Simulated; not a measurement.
# AlFe: geometry relaxation (part 1 of 2)

The run: geometry relaxation of AlFe (Pm-3m, 2 atoms in the cell). Method and program: DFT PBEsol, scalar-relativistic, plane waves, PAW, spin-polarised.

The structure was made by swapping elements on the sites of another compound; it need not be a known phase. It belongs to a series of runs on one base structure; here: Co -> Fe on all its sites, cell and atoms relaxed. Figures and captions count atoms from 1; the log counts them from 0 in places.

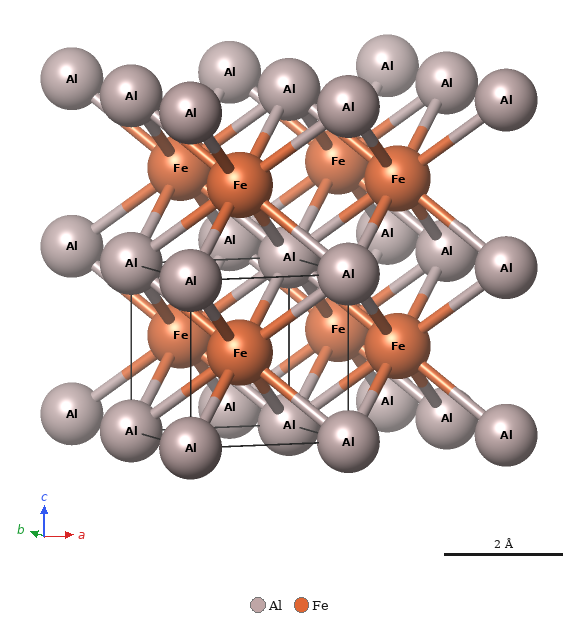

**Figure 1.** The input geometry (ball-and-stick view of the cell of the calculation, repeated 2 × 2 × 2, seen slightly off an axis). An atom can appear more than once, as a periodic image. Near neighbours in the periodic cell (some may lie outside the picture): Al has 8 Fe at 2.48 Å; Fe has 8 Al at 2.48 Å.

### Input file
```yaml
crystal:
  lattice:
    - [2.8681116602, 0.0, 0.0]
    - [0.0, 2.8681116602, 0.0]
    - [0.0, 0.0, 2.8681116602]
  atoms:
    - { symbol: Al, position: [0.0, 0.0, 0.0] }
    - { symbol: Fe, position: [0.5, 0.5, 0.5], spin: 0.81 }
basis:
  ecutwfc: 420
kpoints:
  mp_grid: { grid: [14, 14, 14] }
hamiltonian:
  xc: pbesol
scf:
  occupations: { method: gaussian, width: 0.1 }
output:
  forces: true
  stress: true
  eigenvalues: true
  populations: true
magnetization:
  spin_polarized: true
relax:
  adjacent_minimum: "off"
  f_tol: 0.01
  max_steps: 60
  cell: { stress_tol: 0.1 }
```

Machine: 1 thread of Arm Neoverse N1, 24 GiB of memory available, shared host.

Command:
```bash
dft run input.yaml --threads 1 --pin off --max-ram 2560MiB --backend cpu --events-out ev --progress --plain --runs-dir out
```

### Log
```
Engine: dft, aarch64-unknown-linux-gnu
Pseudopotentials: kind: paw
Pseudopotential: Al, paw, valence charge 3, recommended cutoff 420 eV (normal), Al.paw
Pseudopotential: Fe, paw, valence charge 16, recommended cutoff 420 eV (normal), Fe.paw
Functional definition: PBEsol
  exchange = pbesol_x
  correlation = pbesol_c
Crystal: 2 atoms, lattice volume = 23.593 Å³
Basis set: ecut = 420 eV, 461 PW (Γ), exchange–correlation on 40×40×40 points (8 copies of the dense FFT grid, shifted against one another)
Bands: 14, of which v1, the nominal top of the filled ones, is band 10 counted from 1 (9 counted from 0)
Symmetry: 48 space group operations
Space group: Pm-3m (ITA 221), of the structure as read, at distance tolerance 2.9e-5 Å
Magnetic group: BNS 221.92 (UNI 1594), of the structure as read, at distance tolerance 2.9e-5 Å
k-points: 120 of 2744
Non-local potential: Al, projectors of the file, l = 0: 2, l = 1: 2, l = 2: 1
Non-local potential: Fe, projectors of the file, l = 0: 3, l = 1: 2, l = 2: 3, l = 3: 1
PAW form: soft (Blöchl's): semilocal exchange-correlation on the pseudo side does not see the compensation charge
PAW frozen core: Al, regenerated for the run's functional, and the local potential with it (the file was generated under x = pbe(κ = 0.804, μ = 0.2195149727645171), c = pbe(β = 0.06672455060314922))
PAW frozen core: Fe, regenerated for the run's functional, and the local potential with it (the file was generated under x = pbe(κ = 0.804, μ = 0.2195149727645171), c = pbe(β = 0.06672455060314922))
PAW one-centre angular grid: Al, 110 points (default); XC on 64 Gauss nodes
PAW one-centre angular grid: Fe, 590 points (default); XC on 64 Gauss nodes
Initial density: superposition of atomic densities (chi_scale 0.1, normalization cell)
Starting moments: Σ|m| = 0.81 μB on 1 of 2 sites
Initial wavefunctions: pseudopotential atomic-orbital guess
Functional: x = pbesol(κ = 0.804, μ = 0.12345679012345678), c = pbesol(β = 0.046)
SCF iter   1: F=—  HF=-4973.785916 eV  |F-HF|=—  |Δ(HF+E_count)|=         —  Δρ=5.99e-2 (↑5.80e-2 ↓5.99e-2)  dr2=2.00e0  dr2_m=2.13e-2  M=0.785 μB ∫|m|=0.838 μB  β_m=0.30  ethr=3.10e-3  ⟨swp⟩=4.1  Hψ=15482  notcnv=0
Mixer restart at iter 1: flushing history
preconditioner: auto → none  [metal: Δε(μ)=0.003 eV  Ē_g=7.790 eV  σ=0.100 eV  W_gap=0.01  n_scr=6 (ndim 8)  ℏωp=25.4 eV  f_vac=0.000  D(μ)=2.50/eV (n_scr^D=32)  sad-step TF]
SCF iter   2: F=—  HF=-4972.987405 eV  |F-HF|=—  |Δ(HF+E_count)|=   7.99e-1  Δρ=2.12e-2 (↑2.12e-2 ↓1.62e-2)  dr2=1.76e-1  dr2_m=1.78e-2  M=0.798 μB ∫|m|=0.864 μB  β_m=0.33  ethr=3.10e-3  ⟨swp⟩=2.6  Hψ=7767  notcnv=0  defer=48
SCF iter   3: F=—  HF=-4973.383364 eV  |F-HF|=—  |Δ(HF+E_count)|=         —  Δρ=1.61e-2 (↑1.61e-2 ↓8.19e-3)  dr2=1.01e-1  dr2_m=1.18e-2  M=0.804 μB ∫|m|=0.892 μB  β_m=0.33  ethr=9.26e-4  ⟨swp⟩=2.0  Hψ=4653  notcnv=0  defer=51
Mixer restart at iter 3: flushing history
SCF iter   4: F=—  HF=-4973.702345 eV  |F-HF|=—  |Δ(HF+E_count)|=   3.19e-1  Δρ=8.39e-3 (↑8.39e-3 ↓5.39e-3)  dr2=3.61e-2  dr2_m=1.60e-3  M=0.759 μB ∫|m|=0.852 μB  β_m=0.51  ethr=5.30e-4  ⟨swp⟩=2.3  Hψ=5605  notcnv=0  defer=48
SCF iter   5: F=—  HF=-4974.005216 eV  |F-HF|=—  |Δ(HF+E_count)|=   3.03e-1  Δρ=1.03e-2 (↑5.59e-3 ↓1.03e-2)  dr2=5.88e-2  dr2_m=1.49e-3  M=0.710 μB ∫|m|=0.809 μB  β_m=0.53  ethr=1.90e-4  ⟨swp⟩=2.5  Hψ=7097  notcnv=0  defer=45
SCF iter   6: F=—  HF=-4974.070159 eV  |F-HF|=—  |Δ(HF+E_count)|=   6.49e-2  Δρ=3.71e-3 (↑3.36e-3 ↓3.71e-3)  dr2=1.21e-3  dr2_m=2.36e-3  M=0.691 μB ∫|m|=0.789 μB  β_m=0.77  ethr=1.90e-4  ⟨swp⟩=2.2  Hψ=6025  notcnv=0  defer=45
SCF iter   7: F=—  HF=-4974.089074 eV  |F-HF|=—  |Δ(HF+E_count)|=   1.89e-2  Δρ=2.10e-3 (↑6.70e-4 ↓2.10e-3)  dr2=5.08e-4  dr2_m=4.00e-4  M=0.675 μB ∫|m|=0.770 μB  β_m=0.83  ethr=6.39e-6  ⟨swp⟩=2.3  Hψ=6325  notcnv=0  defer=41
SCF iter   8: F=—  HF=-4974.089473 eV  |F-HF|=—  |Δ(HF+E_count)|=   3.99e-4  Δρ=9.49e-4 (↑9.49e-4 ↓1.59e-4)  dr2=1.30e-4  dr2_m=6.10e-5  M=0.672 μB ∫|m|=0.765 μB  β_m=0.91  ethr=2.67e-6  ⟨swp⟩=2.4  Hψ=5358  notcnv=0  defer=41
SCF iter   9: F=—  HF=-4974.089450 eV  |F-HF|=—  |Δ(HF+E_count)|=   2.36e-5  Δρ=1.71e-4 (↑1.71e-4 ↓2.14e-5)  dr2=5.64e-6  dr2_m=1.73e-6  M=0.671 μB ∫|m|=0.764 μB  β_m=0.96  ethr=6.83e-7  ⟨swp⟩=1.5  Hψ=3771  notcnv=0  defer=41
SCF iter  10: F=—  HF=-4974.089454 eV  |F-HF|=—  |Δ(HF+E_count)|=   3.99e-6  Δρ=3.16e-5 (↑6.87e-6 ↓3.16e-5)  dr2=3.17e-7  dr2_m=3.80e-8  M=0.671 μB ∫|m|=0.764 μB  β_m=0.92  ethr=2.97e-8  ⟨swp⟩=2.1  Hψ=4477  notcnv=0  defer=41
SCF iter  11: F=—  HF=-4974.089454 eV  |F-HF|=—  |Δ(HF+E_count)|=   3.12e-9  Δρ=5.86e-6 (↑5.86e-6 ↓5.45e-6)  dr2=2.86e-8  dr2_m=2.56e-10  M=0.671 μB ∫|m|=0.764 μB  β_m=0.93  ethr=1.67e-9  ⟨swp⟩=2.1  Hψ=4470  notcnv=0  defer=41
SCF iter  12: F=-4974.089454 eV  HF=-4974.089454 eV  |F-HF|=4.55e-10  |Δ(HF+E_count)|=   2.27e-9  Δρ=1.05e-6 (↑4.88e-7 ↓1.05e-6)  dr2=4.96e-10  dr2_m=2.08e-11  M=0.671 μB ∫|m|=0.764 μB  ethr=1.51e-10  ⟨swp⟩=2.7  Hψ=10708  notcnv=0
SCF 1 converged in 12 iterations: F = -4974.089454 eV  dr2 = 4.96e-10
  greatest PAW one-centre occupation: 1.001 electrons in one spin orbital (limit 2), on the Fe atom at site 1 (counted from 0), in its partial waves of l = 1
relax step   1: F+E_penalty+E_count = -4974.08945362 eV  Δ(F+E_penalty+E_count) = +0.000e0 eV  max|allowed force component| = 2.191e-29 eV/Å  Δτ_max = 0.0000 Å  P = -4.381 GPa  Ω = 23.593 Å³  (12 SCF iters, dr2 threshold 1.00e-7 eV, accepted)
Crystal: 2 atoms, lattice volume = 23.235 Å³
Initial density: handed on by an earlier stage of this run
Starting moments: Σ|m| = 0.81 μB on 1 of 2 sites; this step starts from the density that it was given
Initial wavefunctions: those handed on with the density
iter 1 solved again at ethr=1.92e-5 eV; its pass at ethr=3.10e-3 eV (dr2=3.64e-3 eV) is discarded
SCF iter   1: F=—  HF=-4974.097173 eV  |F-HF|=—  |Δ(HF+E_count)|=         —  Δρ=2.91e-3 (↑2.91e-3 ↓1.59e-3)  dr2=3.60e-3  dr2_m=1.03e-4  M=0.666 μB ∫|m|=0.755 μB  β_m=0.65  ethr=1.92e-5  ⟨swp⟩=1.0  Hψ=19962  notcnv=0
preconditioner: auto → none  [metal: Δε(μ)=0.008 eV  Ē_g=8.002 eV  σ=0.100 eV  W_gap=0.05  n_scr=0 (ndim 8)  ℏωp=25.5 eV  f_vac=0.000  D(μ)=2.12/eV (n_scr^D=26)]
SCF iter   2: F=—  HF=-4974.096731 eV  |F-HF|=—  |Δ(HF+E_count)|=   4.42e-4  Δρ=3.69e-3 (↑3.69e-3 ↓3.00e-3)  dr2=7.16e-3  dr2_m=2.76e-5  M=0.671 μB ∫|m|=0.760 μB  β_m=0.21  ethr=1.90e-5  ⟨swp⟩=2.0  Hψ=6700  notcnv=0
SCF iter   3: F=—  HF=-4974.095609 eV  |F-HF|=—  |Δ(HF+E_count)|=   1.12e-3  Δρ=1.03e-3 (↑1.01e-3 ↓1.03e-3)  dr2=6.14e-4  dr2_m=1.98e-6  M=0.669 μB ∫|m|=0.758 μB  β_m=0.64  ethr=1.90e-5  ⟨swp⟩=2.2  Hψ=4999  notcnv=0
SCF iter   4: F=—  HF=-4974.096145 eV  |F-HF|=—  |Δ(HF+E_count)|=   5.36e-4  Δρ=5.35e-4 (↑1.23e-4 ↓5.35e-4)  dr2=9.16e-5  dr2_m=1.00e-5  M=0.666 μB ∫|m|=0.755 μB  β_m=0.82  ethr=3.23e-6  ⟨swp⟩=2.9  Hψ=5844  notcnv=0
SCF iter   5: F=—  HF=-4974.096357 eV  |F-HF|=—  |Δ(HF+E_count)|=   2.12e-4  Δρ=2.77e-4 (↑5.89e-5 ↓2.77e-4)  dr2=2.11e-5  dr2_m=3.11e-6  M=0.664 μB ∫|m|=0.752 μB  β_m=0.91  ethr=4.82e-7  ⟨swp⟩=2.1  Hψ=4855  notcnv=0
SCF iter   6: F=—  HF=-4974.096417 eV  |F-HF|=—  |Δ(HF+E_count)|=   6.05e-5  Δρ=3.86e-5 (↑3.86e-5 ↓2.67e-5)  dr2=8.22e-8  dr2_m=1.93e-7  M=0.663 μB ∫|m|=0.751 μB  β_m=0.95  ethr=1.11e-7  ⟨swp⟩=2.1  Hψ=5653  notcnv=0
SCF iter   7: F=—  HF=-4974.096419 eV  |F-HF|=—  |Δ(HF+E_count)|=   1.65e-6  Δρ=1.74e-5 (↑1.49e-5 ↓1.74e-5)  dr2=2.28e-7  dr2_m=4.47e-10  M=0.663 μB ∫|m|=0.750 μB  β_m=0.93  ethr=4.33e-10  ⟨swp⟩=2.8  Hψ=6377  notcnv=0
SCF iter   8: F=-4974.096419 eV  HF=-4974.096419 eV  |F-HF|=1.88e-8  |Δ(HF+E_count)|=   2.78e-8  Δρ=5.41e-6 (↑4.40e-6 ↓5.41e-6)  dr2=2.02e-8  dr2_m=7.87e-11  M=0.663 μB ∫|m|=0.750 μB  ethr=4.33e-10  ⟨swp⟩=2.1  Hψ=10086  notcnv=0
SCF 2 converged in 8 iterations: F = -4974.096419 eV  dr2 = 2.02e-8
relax step   2: F+E_penalty+E_count = -4974.09641907 eV  Δ(F+E_penalty+E_count) = -6.965e-3 eV  max|allowed force component| = 4.257e-30 eV/Å  Δτ_max = 0.0000 Å  P = -1.660 GPa  Ω = 23.235 Å³  energy of the carried Pulay correction = +1.690e-4 eV  (8 SCF iters, dr2 threshold 2.00e-7 eV, accepted)
Crystal: 2 atoms, lattice volume = 23.022 Å³
iter 1 solved again at ethr=6.85e-6 eV; its pass at ethr=3.10e-3 eV (dr2=1.30e-3 eV) is discarded
SCF iter   1: F=—  HF=-4974.097862 eV  |F-HF|=—  |Δ(HF+E_count)|=         —  Δρ=1.73e-3 (↑1.73e-3 ↓1.01e-3)  dr2=1.33e-3  dr2_m=3.06e-5  M=0.660 μB ∫|m|=0.745 μB  β_m=0.65  ethr=6.85e-6  ⟨swp⟩=2.0  Hψ=18407  notcnv=0
preconditioner: auto → none  [metal: Δε(μ)=0.005 eV  Ē_g=8.072 eV  σ=0.100 eV  W_gap=0.03  n_scr=0 (ndim 8)  ℏωp=25.7 eV  f_vac=0.000  D(μ)=2.08/eV (n_scr^D=26)]
SCF iter   2: F=—  HF=-4974.097692 eV  |F-HF|=—  |Δ(HF+E_count)|=   1.70e-4  Δρ=2.25e-3 (↑2.25e-3 ↓1.83e-3)  dr2=2.64e-3  dr2_m=9.86e-6  M=0.663 μB ∫|m|=0.749 μB  β_m=0.21  ethr=6.85e-6  ⟨swp⟩=2.0  Hψ=6488  notcnv=0
SCF iter   3: F=—  HF=-4974.097293 eV  |F-HF|=—  |Δ(HF+E_count)|=   3.99e-4  Δρ=6.77e-4 (↑6.55e-4 ↓6.77e-4)  dr2=2.63e-4  dr2_m=8.06e-7  M=0.662 μB ∫|m|=0.747 μB  β_m=0.64  ethr=6.85e-6  ⟨swp⟩=2.2  Hψ=4627  notcnv=0
SCF iter   4: F=—  HF=-4974.097515 eV  |F-HF|=—  |Δ(HF+E_count)|=   2.22e-4  Δρ=2.29e-4 (↑3.16e-5 ↓2.29e-4)  dr2=1.29e-5  dr2_m=2.66e-6  M=0.660 μB ∫|m|=0.745 μB  β_m=0.82  ethr=1.39e-6  ⟨swp⟩=2.8  Hψ=5682  notcnv=0
SCF iter   5: F=—  HF=-4974.097580 eV  |F-HF|=—  |Δ(HF+E_count)|=   6.43e-5  Δρ=9.02e-5 (↑2.56e-5 ↓9.02e-5)  dr2=2.50e-6  dr2_m=3.27e-7  M=0.659 μB ∫|m|=0.744 μB  β_m=0.91  ethr=6.79e-8  ⟨swp⟩=2.5  Hψ=5622  notcnv=0
SCF iter   6: F=—  HF=-4974.097588 eV  |F-HF|=—  |Δ(HF+E_count)|=   8.45e-6  Δρ=1.13e-5 (↑3.99e-6 ↓1.13e-5)  dr2=2.40e-8  dr2_m=9.85e-9  M=0.659 μB ∫|m|=0.743 μB  β_m=0.96  ethr=1.31e-8  ⟨swp⟩=2.4  Hψ=5631  notcnv=0
SCF iter   7: F=-4974.097588 eV  HF=-4974.097588 eV  |F-HF|=4.47e-10  |Δ(HF+E_count)|=   2.40e-7  Δρ=1.74e-6 (↑1.74e-6 ↓8.82e-7)  dr2=4.84e-10  dr2_m=9.97e-11  M=0.659 μB ∫|m|=0.743 μB  ethr=1.26e-10  ⟨swp⟩=2.0  Hψ=11196  notcnv=0
SCF 3 converged in 7 iterations: F = -4974.097588 eV  dr2 = 4.84e-10
relax step   3: F+E_penalty+E_count = -4974.09758833 eV  Δ(F+E_penalty+E_count) = -1.169e-3 eV  max|allowed force component| = 2.104e-29 eV/Å  Δτ_max = 0.0000 Å  P = +0.069 GPa  Ω = 23.022 Å³  energy of the carried Pulay correction = +2.709e-4 eV  (7 SCF iters, dr2 threshold 2.00e-7 eV, accepted)
Initial wavefunctions: pseudopotential atomic-orbital guess (no wavefunctions were taken with the density)
iter 1 solved again at ethr=7.51e-9 eV; its pass at ethr=3.10e-3 eV (dr2=1.43e-6 eV) is discarded
```

Time and hardware: the PBEsol cell relaxation behind this (2 atoms in its input) needed 38 s of wall time on one thread of Arm Neoverse N1. The machine was shared, and the program was a development build.
